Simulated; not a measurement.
CH₈BNSi: single-point calculation

The run: single-point calculation of CH₈BNSi. Method and program: RKS r2SCAN0-d3bj/aug-cc-pVDZ.

Some settings of this run were made unusual or wrong on purpose. The geometry comes from this level: PBE0-D4/def2-TZVP.

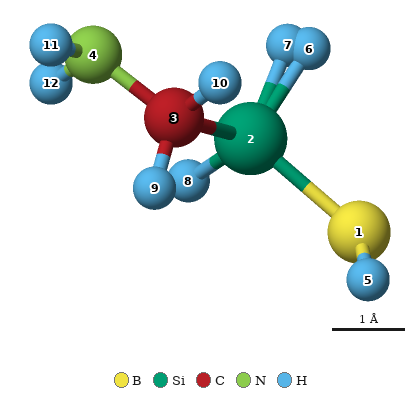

Fig. 1: The structure (ball-and-stick view, seen at a tilt; atoms are numbered from 1 in the order of the input).

### Input file
```yaml
crystal:
  periodic: [false, false, false]
  atoms:
    - {symbol: B, position_ang: [-0.945068, 2.181468, 0.010142]}
    - {symbol: Si, position_ang: [-0.595317, 0.281954, 0.563051]}
    - {symbol: C, position_ang: [0.822019, -0.553798, -0.360803]}
    - {symbol: N, position_ang: [0.953428, -1.953350, 0.020619]}
    - {symbol: H, position_ang: [-0.415382, 2.697857, -0.931106]}
    - {symbol: H, position_ang: [-0.325552, 0.494773, 2.085422]}
    - {symbol: H, position_ang: [-0.375552, 0.194773, 2.035422]}
    - {symbol: H, position_ang: [-1.856898, -0.474036, 0.270669]}
    - {symbol: H, position_ang: [0.683536, -0.377637, -1.440660]}
    - {symbol: H, position_ang: [1.741683, -0.025191, -0.084748]}
    - {symbol: H, position_ang: [1.697395, -2.408031, -0.493957]}
    - {symbol: H, position_ang: [0.101251, -2.463511, -0.172783]}
basis:
  gaussian: {orbitals: aug-cc-pVDZ}
hamiltonian: {xc: {name: r2SCAN0}, dispersion: d3bj, pseudopotentials: {relativity: scalar}}
```

Launched with:
```bash
dft run in.yaml --threads 2 --pin off --events-out ev --progress --plain --max-ram 4352MiB
```

### The program's output
```
Warning: the engine holds no damping parameters fitted to this dispersion correction and functional, so the run takes those fitted to r2scan0 beside the three-body term, which d3bj leaves out (hamiltonian.dispersion, under Limitations)
Functional definition: r2SCAN0
  name "r2SCAN0"
  cite "Bursch, Neugebauer, Ehlert & Grimme, J. Chem. Phys. 156, 134105 (2022) doi:10.1063/5.0086040"
  cite "Furness, Kaplan, Ning, Perdew & Sun, J. Phys. Chem. Lett. 11, 8208 (2020) doi:10.1021/acs.jpclett.0c02405"
  cite "Furness, Kaplan, Ning, Perdew & Sun, J. Phys. Chem. Lett. 11, 9248 (2020) doi:10.1021/acs.jpclett.0c03077"
  parent r2scan
  parameter a = 0.25
  parameter k0 = 0.174
  parameter k1 = 0.065
  parameter a1 = 4.9479
  exchange = (1 - a)*r2scan_x(k0 = k0, k1 = k1, a1 = a1) + a*exact_x
  correlation = r2scan_c
1531 factors; their error is unknown
mean field evaluation 1: about -11194.9999 eV, gradient 5.8e1 eV
mean field evaluation 2: about -11186.8302 eV, gradient 7.7e1 eV
mean field evaluation 4: about -11203.2008 eV, gradient 5.7e0 eV
mean field evaluation 8: about -11203.3407 eV, gradient 1.9e-1 eV
mean field evaluation 16: about -11203.3773 eV, gradient 1.1e-3 eV
mean field -11203.37729011 eV, -411.7165214896 hartree, gradient 4.1e-5 eV, S^2 0.000000; 2 other end points of the search recorded, 0 dependent functions left out
reference -11203.37732229 eV, -411.7165226723 hartree; 20, 20 occupied and 148, 148 virtual orbitals, 1531 factors
Total energy: -11203.45793316 eV, -411.7194850672 hartree
Relativity: scalar
```

### Outcome

| quantity | value |
| --- | --- |
| outcome | converged |
| total energy | −11203.4579 eV |
| mean-field energy | −11203.3773 eV |
| dispersion energy | −0.0806 eV |
| SCF solution under orbital rotations | stable |
| hardware | 2 threads of Arm Neoverse V1, 23 GiB of memory available, shared host |
| wall time | 11 s (CPU time 21 s) |
| peak memory | 0.47 GiB |

### Diagnosis

A setting was made wrong on purpose: two atoms are placed far too close. The program still converged, but the numbers can't be taken as results for the intended system. The program warns: the dispersion correction has no parameters fitted for this combination and takes those fitted for R2SCAN0 with other terms.
